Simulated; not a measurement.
Run report: Al, single-point calculation

System: Al (1 atom in the cell).
Method: DFT LDA+D3(BJ), scalar-relativistic, plane waves, PAW, PAW set soft_1, no spin polarisation.

The structure derives from an entry of the Crystallography Open Database.

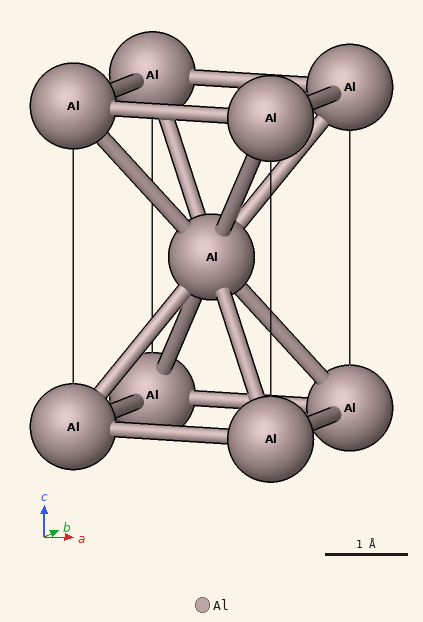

**Figure 1.** The structure (ball-and-stick view of the cell 2 times as large as that of the calculation, set on its symmetry axes, seen slightly off an axis). Near neighbours in the crystal (not all of them lie inside the picture): Al has 12 Al at 2.60 to 2.71 Å.

The input
```yaml
crystal:
  lattice:
    - [0.0, 1.8419816468, 1.989892773]
    - [1.8419816468, 0.0, 1.989892773]
    - [1.8419816468, 1.8419816468, 0.0]
  atoms:
    - { symbol: Al, position: [0.0, 0.0, 0.0] }
basis:
  ecutwfc: 420
kpoints:
  mp_grid: { grid: [22, 22, 22] }
hamiltonian:
  xc: lda
  pseudopotentials: { kind: paw, paw: { folder: soft_1 } }
  dispersion: d3bj
scf:
  occupations: { method: gaussian, width: 0.15 }
output:
  forces: true
  stress: true
  eigenvalues: true
  write_density: true
  write_potential: true
  elf: true
  volumetric_format: npy
```

Run as:
```bash
dft run input.yaml --threads 1 --pin off --max-ram 2048MiB --backend cpu --events-out ev --progress --plain --runs-dir out
```

Output
```
Warning: [file] the record states the generating functional pbe (its physics header spells it `PBE`), which answers neither for hamiltonian.xc's functional nor for the lda family's — results may be inconsistent (PPs are generated against a specific XC)
Warning: the engine holds no damping parameters fitted to this dispersion correction and functional, so the run takes those fitted to pbe (hamiltonian.dispersion, under Limitations)
Engine: dft, aarch64-unknown-linux-gnu
Pseudopotentials: kind: paw
Pseudopotential: Al, paw, valence charge 3, recommended cutoff 420 eV (normal), [file]
Functional definition: SPW92
  exchange = slater_x
  correlation = pw_c
Crystal: 1 atoms, lattice volume = 13.503 Å³
Basis set: ecut = 420 eV, 267 PW (Γ)
Bands: 6, of which v1, the nominal top of the filled ones, is band 2 counted from 1 (1 counted from 0)
Symmetry: 16 space group operations
Space group: I4/mmm (ITA 139), of the structure as read, at distance tolerance 2.4e-5 Å
k-points: 834 of 10648
Non-local potential: Al, projectors of the file, l = 0: 2, l = 1: 2, l = 2: 1
PAW form: soft (Blöchl's): semilocal exchange-correlation on the pseudo side does not see the compensation charge
PAW frozen core: Al, regenerated for the run's functional, and the local potential with it (the file was generated under x = pbe(κ = 0.804, μ = 0.2195149727645171), c = pbe(β = 0.06672455060314922))
PAW one-centre angular grid: Al, 110 points (default); XC on 64 Gauss nodes
Initial density: superposition of atomic densities (chi_scale 0.1, normalization cell)
Initial wavefunctions: pseudopotential atomic-orbital guess
Functional: x = slater, c = lda
SCF iter   1: F=—  HF=-513.239693 eV  |F-HF|=—  |Δ(HF+E_count)|=         —  Δρ=2.54e-2  dr2=8.00e-2  ethr=3.10e-3  ⟨swp⟩=4.5  Hψ=43135  notcnv=0
preconditioner: auto → none  [metal: Δε(μ)=0.008 eV  Ē_g=14.974 eV  σ=0.150 eV  W_gap=0.03  n_scr=0 (ndim 8)  ℏωp=17.5 eV  f_vac=0.000  D(μ)=0.32/eV (n_scr^D=0)]
SCF iter   2: F=—  HF=-513.175979 eV  |F-HF|=—  |Δ(HF+E_count)|=   6.37e-2  Δρ=1.24e-2  dr2=1.88e-2  ethr=2.67e-3  ⟨swp⟩=1.0  Hψ=11686  notcnv=0  defer=2
SCF iter   3: F=—  HF=-513.157068 eV  |F-HF|=—  |Δ(HF+E_count)|=   1.89e-2  Δρ=1.72e-4  dr2=2.98e-6  ethr=6.26e-4  ⟨swp⟩=1.0  Hψ=4648  notcnv=0  defer=2
SCF iter   4: F=—  HF=-513.157066 eV  |F-HF|=—  |Δ(HF+E_count)|=   1.93e-6  Δρ=1.34e-5  dr2=1.16e-8  ethr=3.33e-9  ⟨swp⟩=9.8  Hψ=32446  notcnv=0
SCF iter   5: F=-513.157066 eV  HF=-513.157066 eV  |F-HF|=2.23e-11  |Δ(HF+E_count)|=  5.53e-10  Δρ=7.76e-7  dr2=3.52e-11  ethr=3.87e-10  ⟨swp⟩=4.1  Hψ=15711  notcnv=0
SCF 1 converged in 5 iterations: F = -513.157066 eV  dr2 = 3.52e-11
  greatest PAW one-centre occupation: 0.468 electrons in one spin orbital (limit 2), on the Al atom at site 0 (counted from 0), in its partial waves of l = 0
```

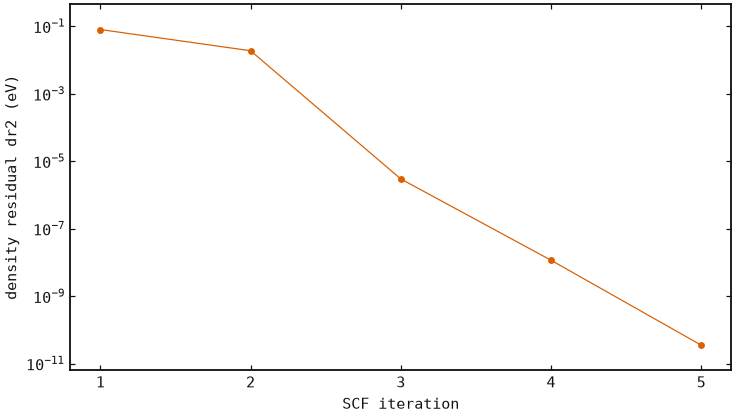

**Figure 2.** Convergence of the self-consistent field: density residual dr2 against the SCF iteration. The residual falls at every step.

```
SCF converged after 5 iterations
Free energy (F): -513.157066 eV
Harris-Foulkes:  -513.157066 eV  (|F-HF|=2.23e-11)
Internal energy: -513.153434 eV  (E = F + TS)
E sigma→0 (E₀):  -513.155250 eV
Entropy (-TS):   -0.003632 eV (-3.632 meV/atom)
Fermi energy:    9.952743 eV
--- Per-component energies (eV) ---
  E_band       = 14.922585
  E_kinetic    = 25.819060
  E_local      = 12.961645  (includes V_loc(G=0)·N_el)
  E_nonlocal   = 11.348010
  E_hartree    = 0.146765
  E_xc         = -38.872164
  E_vxc        = -31.322231  (∫ρ·V_xc dr)
  E_paw        = -445.614120  (= ΣΔE_a)
  E_vpaw       = -4.177424  (= ΣTr[D̂ρ^β])
  E_aug_tail   = -0.000004  (compensation charges beyond the density's cutoff)
  E_ewald      = -78.583866
  E_disp       = -0.414477  (pairwise vdW)
  E_core_change = 0.055717  (= ΣΔE_core)
  E_smearing   = -0.003632  (= −TS)
  E_closure    = 0.000000  (closes the sum)
  Σ components = -513.157066   (vs F -513.157066, Δ=0.00e0)
--- Forces (eV/Å), atoms counted from 1 ---
  atom   1  Al     0.00000000    -0.00000000     0.00000000
  max |Σ_I F_I| component: 1.97e-31 eV/Å
--- Stress (GPa, compression-positive) ---
       17.549729      -0.000000       0.000000
       -0.000000      17.549729       0.000000
        0.000000       0.000000       8.053568
  P = ⅓ Tr σ = 14.3843 GPa (143.843 kbar)
--- Band table (eV; the first three rows and the last of 834) ---
  k-point 0: bands = ["-2.5787", "22.9743", "23.9647", "23.9647", "26.6433", "26.6433"]
  k-point 1: bands = ["-2.5146", "22.4008", "23.3688", "23.8552", "26.8537", "26.8759"]
  k-point 2: bands = ["-2.3225", "20.6889", "22.8664", "23.6055", "26.9441", "27.4052"]
  k-point 833: bands = ["5.7794", "7.1577", "15.9248", "17.6520", "17.6520", "22.0022"]
```

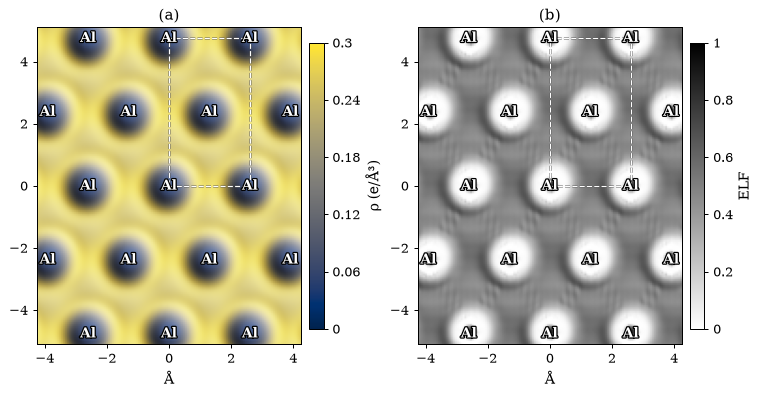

**Figure 3.** (a) valence charge density (pseudo); (b) electron localisation function on the (011̄) plane of the conventional cell. The section cuts through Al sites. Al–Al (2.60 Å): ρ at the midpoint is about 0.27 e/Å³; the ELF peaks at about 0.70 between the atoms. Al–Al (2.71 Å): the density is about 0.25 e/Å³ at the midpoint; the ELF peaks at about 0.60 between the atoms. Away from the nuclei the density in this plane falls to 0.24 e/Å³ at its lowest. In a PAW calculation such maps are meaningful between the atoms, not at the nuclei.

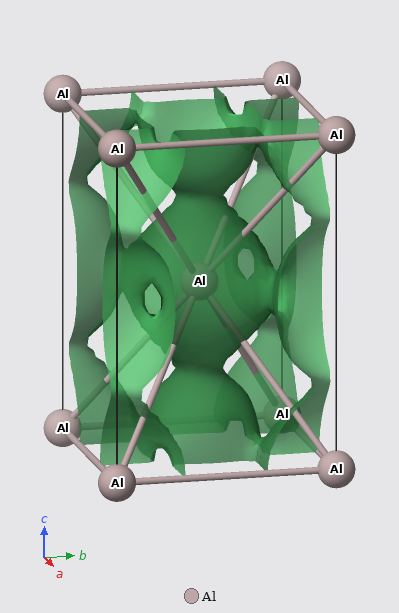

**Figure 4.** Isosurface of the ELF at 0.5 (green), seen slightly off an axis. Core shells and regions of very low density are left out. Sticks mark near contacts. The outline is the cell set on symmetry axes. Along the contacts the grid gives the following. Al–Al (2.60 Å): the ELF peaks at about 0.70 between the atoms. Al–Al (2.71 Å): the ELF peaks at about 0.60 between the atoms.

Summary

| quantity | value |
| --- | --- |
| outcome | converged |
| space group (tolerance 0.01 Å) | I4/mmm (139) |
| electrons treated | 3 |
| free energy | −513.1571 eV |
| Fermi energy | 9.953 eV |
| gap on the k-point mesh | none (metallic) |
| pressure | 14.38 GPa |
| largest force (length of the vector) | under 0.001 eV/Å |
| hardware | 1 thread of Arm Neoverse N1, 98 GiB of memory available, shared host |
| wall time | 11 s |
| peak memory | 0.35 GiB |

Notes

Notes on the run: the PAW datasets were made with another functional; the dispersion correction has no parameters fitted for this combination and takes those fitted for PBE.
